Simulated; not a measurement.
# Bands by layer and vacuum level of the (001) face of hcp Sc (6-atom slab), part 2 of 3

How far below the vacuum do the levels of the (001) face of hcp Sc (6-atom slab) lie, and where along the normal do they sit?

DFT, PBEsol, plane-wave PAW, default files, scalar-relativistic.

So far: Set-up; Relaxation.

## 3. Layer-resolved bands, DOS and potential

The main run: bands along the zone's path, each state's share in the top and middle regions, the DOS and the planar potential.

Contents of input.yaml:

```yaml
crystal:
  lattice:
    - [3.309, 0.0, 0.0]
    - [-1.6545, 2.8656780611, 0.0]
    - [0.0, 0.0, 29.18325]
  atoms:
    - { symbol: Sc, position: [0.3333333333, 0.6666666667, 0.7150378566] }
    - { symbol: Sc, position: [0.6666666667, 0.3333333333, 0.6315566834] }
    - { symbol: Sc, position: [0.3333333333, 0.6666666667, 0.54517403] }
    - { symbol: Sc, position: [0.6666666667, 0.3333333333, 0.45482597] }
    - { symbol: Sc, position: [0.3333333333, 0.6666666667, 0.3684433166] }
    - { symbol: Sc, position: [0.6666666667, 0.3333333333, 0.2849621434] }
kpoints:
  mp_grid: { grid: [12, 12, 1] }
scf:
  occupations: { method: fermi_dirac, width: 0.05 }
  n_extra_bands: 10
hamiltonian:
  xc: pbesol
  pseudopotentials: { kind: paw }
output:
  forces: true
  write_potential: true
  volumetric_format: []
  efg: { contact_densities: true }
  dos:
    projected: true
    de: 0.05
    e_range: [-30, 12]
    method: { smearing: { sigma: 0.15, scheme: gaussian } }
  eigenstates:
    kpoints:
      - [0.33333333, 0.33333333, 0.0]
      - [0.31666667, 0.31666667, 0.0]
      - [0.3, 0.3, 0.0]
      - [0.28333333, 0.28333333, 0.0]
      - [0.26666667, 0.26666667, 0.0]
      - [0.25, 0.25, 0.0]
      # [... 40 more points ...]
      - [0.36666667, 0.26666667, 0.0]
      - [0.35, 0.3, 0.0]
    e_range: [-8.0, 4.0]
    unfold:
      supercell_matrix: [[1, 0, 0], [0, 1, 0], [0, 0, 1]]
      layers:
        axis: 3
        edges: [0.147897, 0.326703, 0.458259, 0.541741, 0.673297, 0.852102]
```

On the command line:

```bash
$ dft run input.yaml --threads 4 --pin off --max-ram 10240MiB --backend cpu --events-out ev --progress --plain --runs-dir out
```

Numbers of over 12 decimals in the logs are rounded to 6 here.

Output:

```text
[...]
Crystal: 6 atoms, lattice volume = 276.731 Å³
Basis set: ecut = 420 eV, 5521 PW (Γ), exchange–correlation on 48×48×400 points (8 copies of the dense FFT grid, shifted against one another)
Bands: 43, of which v1, the nominal top of the filled ones, is band 33 counted from 1 (32 counted from 0)
Symmetry: 12 space group operations
[...]
k-points: 19 of 144
[...]
SCF iter   1: F=—  HF=-12666.670893 eV  |F-HF|=—  |Δ(HF+E_count)|=         —  Δρ=5.45e-3  dr2=1.95e0  ethr=1.77e-3  ⟨swp⟩=9.2  Hψ=3976  notcnv=0
[...]
SCF iter   9: F=-12666.619288 eV  HF=-12666.619288 eV  |F-HF|=8.37e-9  |Δ(HF+E_count)|=   3.27e-8  Δρ=1.75e-6  dr2=2.18e-8  ethr=1.52e-10  ⟨swp⟩=11.5  Hψ=5324  notcnv=0
SCF 1 converged in 9 iterations: F = -12666.619288 eV  dr2 = 2.18e-8
[...]
NSCF: frozen V_eff on 48 k-points
[...]
SCF converged after 9 iterations
Free energy (F): -12666.619288 eV
[...]
Internal energy: -12666.489359 eV  (E = F + TS)
E sigma→0 (E₀):  -12666.554323 eV
Entropy (-TS):   -0.129929 eV (-21.655 meV/atom)
Fermi energy:    3.367266 eV
[...]
--- Forces (eV/Å), atoms counted from 1 ---
  atom   1  Sc     0.00000000    -0.00000000     0.01895250
  atom   2  Sc     0.00000000     0.00000000     0.01426102
  atom   3  Sc     0.00000000    -0.00000000    -0.22621065
  atom   4  Sc     0.00000000     0.00000000     0.22621065
  atom   5  Sc     0.00000000    -0.00000000    -0.01426102
  atom   6  Sc     0.00000000     0.00000000    -0.01895250
  max |Σ_I F_I| component: 5.55e-17 eV/Å
--- PAW observables at the nuclei: V_zz in 10²¹ V/m², potentials from the cell's mean, atoms counted from 1 ---
  atom   1  Sc V_zz =    +2.472363   η = 0.0000   by run symmetry: allowed
            electrostatic potential = -2361.814961 V   contact ρ = 48433.658882 e/Å³
  atom   2  Sc V_zz =    +2.523677   η = 0.0000   by run symmetry: allowed
            electrostatic potential = -2362.521511 V   contact ρ = 48432.816682 e/Å³
  atom   3  Sc V_zz =    +1.408417   η = 0.0000   by run symmetry: allowed
            electrostatic potential = -2362.250280 V   contact ρ = 48432.813910 e/Å³
  atom   4  Sc V_zz =    +1.408417   η = 0.0000   by run symmetry: allowed
            electrostatic potential = -2362.250280 V   contact ρ = 48432.813910 e/Å³
  atom   5  Sc V_zz =    +2.523677   η = 0.0000   by run symmetry: allowed
            electrostatic potential = -2362.521511 V   contact ρ = 48432.816682 e/Å³
  atom   6  Sc V_zz =    +2.472363   η = 0.0000   by run symmetry: allowed
            electrostatic potential = -2361.814961 V   contact ρ = 48433.658882 e/Å³
--- Band table (eV; the first three rows and the last of 19) ---
  k-point 0: bands = [... 29 lower, 1.5465, 3.4166, 3.4230, 4.0126, 4.2896, 4.5795, 4.6966, 4.6966, ... 6 higher]
  k-point 1: bands = [... 29 lower, 1.6742, 3.4413, 3.4496, 3.8861, 4.1441, 4.4564, 4.5985, 4.6289, ... 6 higher]
  k-point 2: bands = [... 29 lower, 2.0199, 3.4458, 3.4623, 3.5996, 3.8630, 4.1957, 4.2617, 4.2729, ... 6 higher]
  k-point 18: bands = [... 29 lower, 2.9136, 2.9140, 2.9140, 2.9538, 3.3500, 3.3500, 3.7263, 3.7263, ... 6 higher]
```

Wall time 9.2 s (4 threads of Arm Neoverse V2, shared host); peak memory 0.8 GiB; 35 s of CPU time.

The column dr2 measures how far the density is from self-consistency, as an energy; F and HF (Harris–Foulkes) agree once it is small.

Numbers from this step:

```yaml
fermi_energy: 3.367 eV
zero_of_energy: Fermi level
share_of_occupied_states_in_no_projected_shell: 0.0139 of the occupied states in the window
dos_at_the_fermi_level: 15.12 states/eV/cell
work_function_upper_face: 3.520 eV
work_function_lower_face: 3.520 eV
```

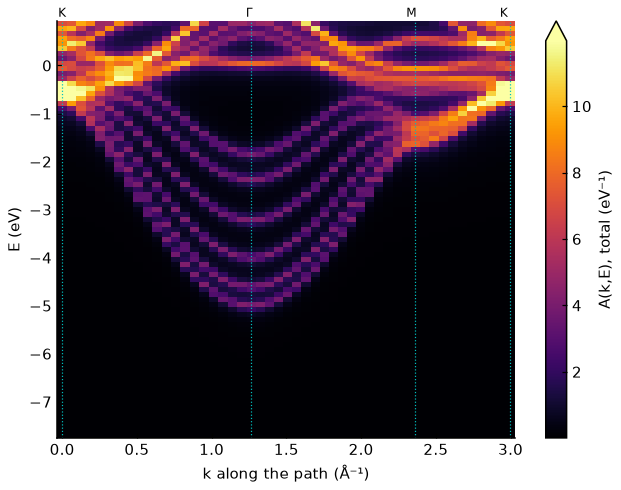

A(k,E), total over k along the path and E. Zero: Fermi level.

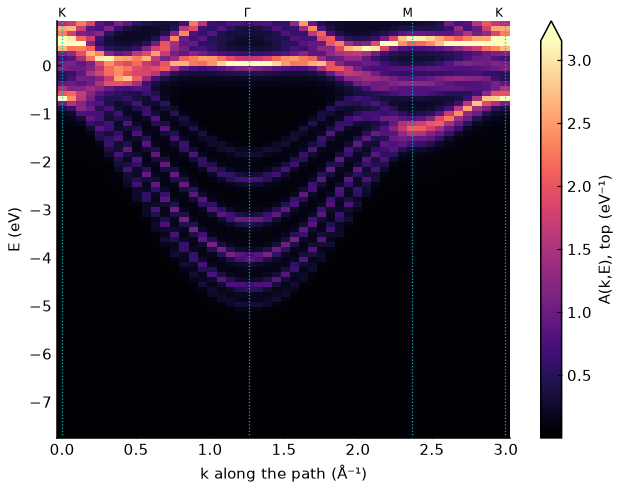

A(k,E), top over k along the path and E. Zero: Fermi level.

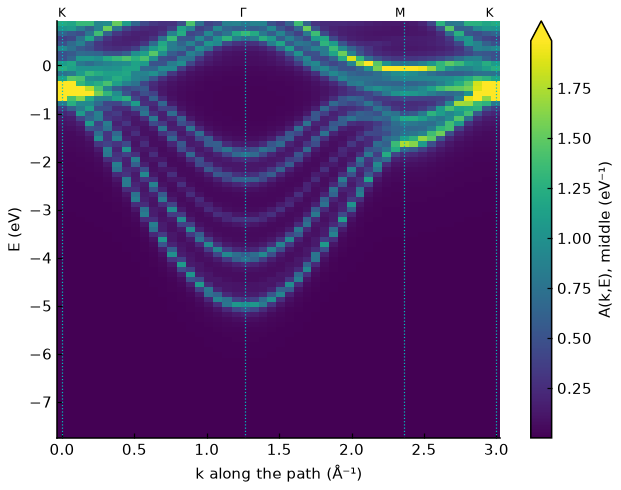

A(k,E), middle over k along the path and E. Zero: Fermi level.

Peaks of A(k,E) at the labelled points: for each region the eleven nearest the zero at most, each over 6 % of that point's highest, and the highest may be left out; weight and spread sum the levels within three half widths or 0.3 eV, so near peaks share levels. Peaks of the spectral function, the first 40 of 56 rows:

```csv
point,weight on,E (eV),A (1/eV),weight near the peak,rms spread of levels (eV)
K,total,-0.66,18.18,9,0.111
K,total,-0.46,19.33,9,0.111
K,total,-0.02,9.475,2,0
K,total,0.36,10.59,4,0.082
K,total,0.52,11.07,6,0.157
K,total,0.74,10.46,6,0.175
K,top,-0.66,3.313,1.098,0.094
K,top,-0.46,1.531,1.098,0.094
K,top,-0.02,1.414,0.287,0
K,top,0.38,2.805,1.413,0.077
K,top,0.52,4.492,1.965,0.139
K,top,0.74,2.909,1.821,0.163
K,middle,-0.68,2.085,1.6,0.109
K,middle,-0.44,4.374,1.6,0.109
K,middle,-0.02,1.556,0.33,0
K,middle,0.36,0.926,0.191,0.024
K,middle,0.76,1.057,0.655,0.099
Γ,total,-5,4.178,1,0
Γ,total,-4.6,4.196,1,0
Γ,total,-4,4.137,1,0
Γ,total,-3.22,4.099,1,0
Γ,total,-2.36,4.092,1,0
Γ,total,-1.82,4.129,1,0
Γ,total,0.06,8.13,2,0.003
Γ,total,0.64,4.822,2,0.139
Γ,total,0.92,5.466,3,0.231
Γ,top,-4.6,0.842,0.204,0
Γ,top,-4,1.102,0.27,0
Γ,top,-3.22,0.958,0.235,0
Γ,top,-2.36,0.708,0.174,0
Γ,top,0.06,3.644,0.915,0.003
Γ,middle,-5,1.063,0.265,0
Γ,middle,-4,0.934,0.231,0
Γ,middle,-3.22,0.293,0.068,0
Γ,middle,-2.36,0.598,0.146,0
Γ,middle,-1.82,0.815,0.2,0
Γ,middle,0.64,1.414,0.514,0.133
Γ,middle,0.92,0.947,0.668,0.229
M,total,-1.6,8.553,4,0.119
M,total,-1.44,7.828,5,0.149
```

The DOS has structure finer than the step of the table below, so its rows give means over 2.5 eV, whole bins alone (the curve runs from -30.0 to 0.625 eV). Peaks (eV: height): total -27.68: 45.0, 0.03: 15.2; Sc 3d 0.03: 12.5; Sc 4s -2.98: 1.70, -2.38: 2.13, -1.77: 2.47, 0.03: 1.05; Sc 4p* 0.03: 1.69; Sc 3p -27.68: 44.8.

* holds the states left over by the projection beside any projected weight of its own. The DOS by E, zero at the Fermi level; means over each step; values in states/eV/cell:

| E (eV) | total | Sc 3d | Sc 4s | Sc 4p* | Sc 3p |
| --- | --- | --- | --- | --- | --- |
| -27.5 | 14.4 | 0.0458 | 0.0451 | 0 | 14.3 |
| -25.0 | 0 | 0 | 0 | 0 | 0 |
| -22.5 | 0 | 0 | 0 | 0 | 0 |
| -20.0 | 0 | 0 | 0 | 0 | 0 |
| -17.5 | 0 | 0 | 0 | 0 | 0 |
| -15.0 | 0 | 0 | 0 | 0 | 0 |
| -12.5 | 0 | 0 | 0 | 0 | 0 |
| -10.0 | 0 | 0 | 0 | 0 | 0 |
| -7.5 | 0 | 0 | 0 | 0 | 0 |
| -5.0 | 0.338 | 0.00628 | 0.327 | 0.00493 | 0 |
| -2.5 | 2.60 | 0.965 | 1.56 | 0.0813 | 0 |

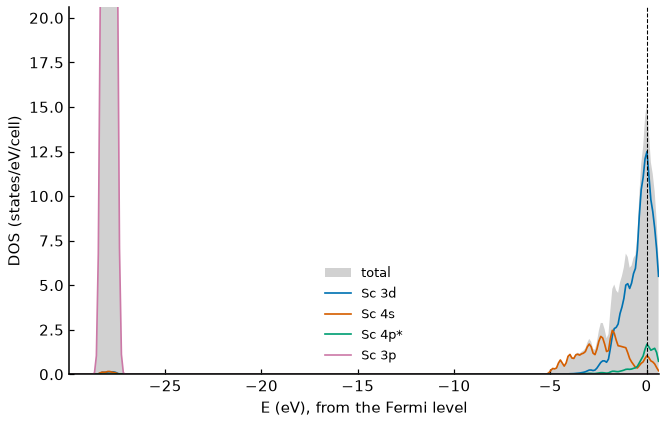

DOS against E. The peaks of deep states run off the scale.

Simulated valence spectra by photon energy, shown to 13 eV, since a deeper line would dwarf them at some energies; the 100 % can be that line's tail at the edge; this run's widths, added to any smearing of the DOS itself: Gaussian 0.15 eV, Lorentzian 0.05 eV plus 0.05 an eV of depth. The intensity by binding energy, zero at the Fermi level; values in % of the maximum within 13 eV:

| binding energy (eV) | 21.2 eV | 60 eV | 150 eV | 1486.7 eV | 8047.8 eV |
| --- | --- | --- | --- | --- | --- |
| 0 | 59.4 | 60.2 | 59.9 | 63.0 | 25.6 |
| 2 | 10.4 | 9.28 | 10.9 | 70.6 | 76.9 |
| 4 | 0.961 | 0.908 | 1.62 | 35.7 | 41.9 |
| 6 | 0.0790 | 0.0806 | 0.333 | 4.67 | 1.93 |
| 8 | 0.0353 | 0.0420 | 0.334 | 4.79 | 1.27 |
| 10 | 0.0206 | 0.0303 | 0.387 | 5.72 | 1.34 |
| 12 | - | 0.0266 | 0.476 | 7.16 | 1.59 |

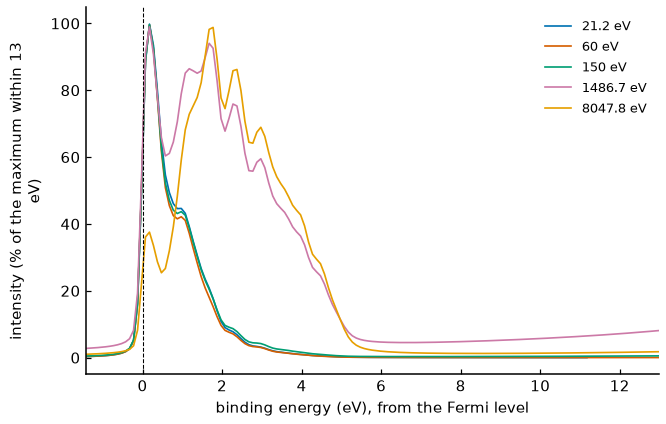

Intensity against binding energy.

Maxima picked by a test of local sharpness, so broad peaks and shoulders can be missing; peaks within 0.45 eV of a curve's cut are left out. Valence peaks, by row:

```csv
photon energy (eV),binding energy (eV),height (% of the maximum within 13 eV),main shell,its share (%)
21.2,0.15,100,Sc 3d,99.26
60,28.2,6.262,Sc 3p,94.38
60,1,42.25,Sc 3d,98.05
60,0.15,100,Sc 3d,99.26
150,28.15,201.1,Sc 3p,99.8
150,1,43.77,Sc 3d,95.61
150,0.15,100,Sc 3d,98.13
1487,27.95,2977,Sc 3p,99.94
1487,2.95,59.71,Sc 4s,92.12
1487,2.3,76.48,Sc 4s,90.08
1487,1.7,94.67,Sc 4s,82.31
1487,1.15,86.52,Sc 4s,65.62
1487,0.15,100,Sc 3d,62.15
8048,27.9,634.8,Sc 3p,99.67
8048,2.95,69.09,Sc 4s,98.94
8048,2.35,87.03,Sc 4s,99.02
8048,1.75,100,Sc 4s,98.76
8048,0.15,38.3,Sc 4s,88.95
```

The planar mean, electrostatic potential oscillates, so the rows of the table below give means over windows of 2.55 Å about each position, cut where the curve ends. Its maxima inside the range that stand out by 2 % of the span (Å: eV): 9.5: 0.165, 12.0: 0.396, 14.6: 0.866, 17.2: 0.396, 19.7: 0.165. Its minima: 8.3: -13.3, 10.8: -12.6, 13.3: -13.0, 15.9: -13.0, 18.4: -12.6, 20.9: -13.3.

From the Fermi level. Planar mean, electrostatic potential against z; means over each step:

```
z (Å)  planar mean, electrostatic potential (eV)
 1.27                                       3.52
 3.82                                       3.51
 6.38                                       1.69
 8.92                                      -5.88
11.47                                      -5.42
14.03                                      -5.15
16.57                                      -5.52
19.12                                      -5.65
21.67                                      -4.40
24.22                                       3.41
26.77                                       3.52
```

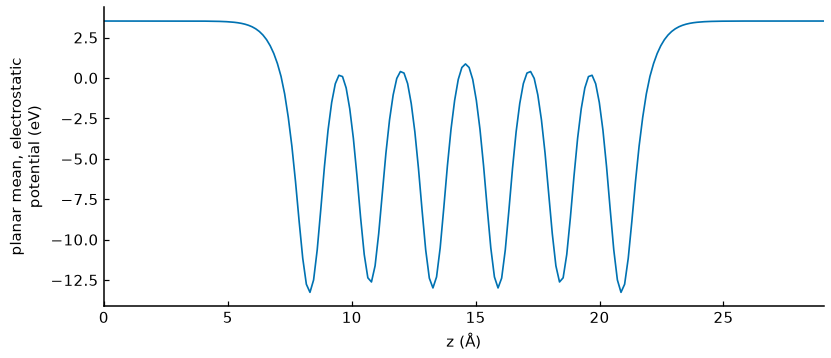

Planar mean, electrostatic potential against z.

The intensity, Sc L-alpha has structure finer than the step of the table below, so its rows give means over 2 eV, whole bins alone (the curve runs from -30.0 to 1.43 eV). Peaks (eV: height): -0.3: 98.9.

Shapes are the site's partial DOS without matrix elements, which overweights lines from ligand s bands. Table of intensity, Sc L-alpha by emission energy less the core level's binding energy, zero at the Fermi level; means over each step:

```
emission energy less the core level's binding energy (eV)  intensity, Sc L-alpha (% of the unpolarised maximum)
                                                      -28                                                 0.400
                                                      -26                                                 0.113
                                                      -24                                                0.0336
                                                      -22                                                0.0218
                                                      -20                                                0.0198
                                                      -18                                                0.0212
                                                      -16                                                0.0250
                                                      -14                                                0.0319
                                                      -12                                                0.0435
                                                      -10                                                0.0643
                                                       -8                                                 0.107
                                                       -6                                                 0.223
                                                       -4                                                  1.26
                                                       -2                                                  21.4
                                                        0                                                  45.3
```

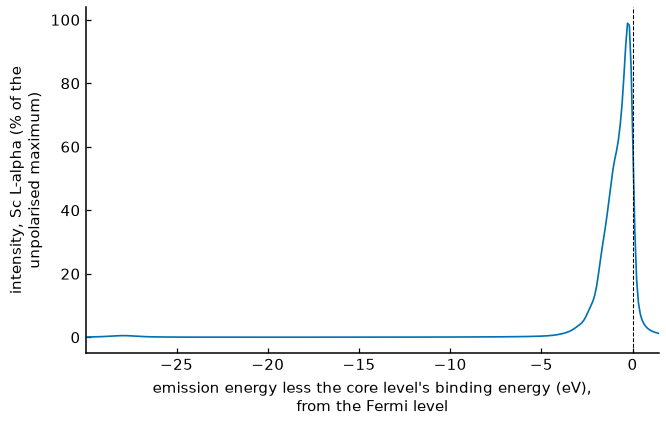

Intensity, Sc L-alpha against emission energy less the core level's binding energy.

Recipe: projected DOS times atomic cross section and asymmetry factor (linear light, 0° from the polarisation), occupied states only, Fermi edge at 300 K, a Lorentzian width of 0.05 eV growing by 0.05 eV per eV of binding energy, and a resolution of 0.15 eV. Each atom is damped by exp[−depth/(λ cos θ)], θ = 75° from the normal, λ from the universal curve. Curves are cut 10 eV under the photon energy, above any shell that the free atom's threshold puts out of reach, or at the lower edge of the window: 11.2 eV at 21.2 eV, 30 eV at 60 eV, 30 eV at 150 eV, 30 eV at 1486.7 eV and 30 eV at 8047.8 eV. A star in tables and legends marks shells that hold the states left over by the projection (1.4 % of the filled ones), a stand-in for orbitals that the files don't project on. Matrix elements of the solid and inelastic losses aren't modelled, nor non-dipole terms, which matter above 3 keV.

How the area divides among the shells (%):

| shell | 21.2 eV | 60 eV | 150 eV | 1486.7 eV | 8047.8 eV |
| --- | --- | --- | --- | --- | --- |
| Sc 4s | 3.3 | 3.0 | 1.3 | 3.1 | 16.1 |
| Sc 3p | 0.0 | 10.9 | 80.4 | 95.9 | 83.7 |
| Sc 3d | 96.5 | 86.0 | 18.2 | 1.0 | 0.2 |

(Continued in part 3 of 3.)

[Logs are printed without paths, hosts, clocks, repeated set-up lines and the standing remarks that a program may print on its own settings, such as how far it seeks lower states.]

[Hosts, paths, dates, database ids (printed as entryN), source tags and the programs' standing remarks are cut or masked in the printed files.]

[Maps of the electrostatic potential energy from the program leave out the sawtooth potential of an applied field or a dipole correction, so their vacuum need not be flat; work functions include it.]
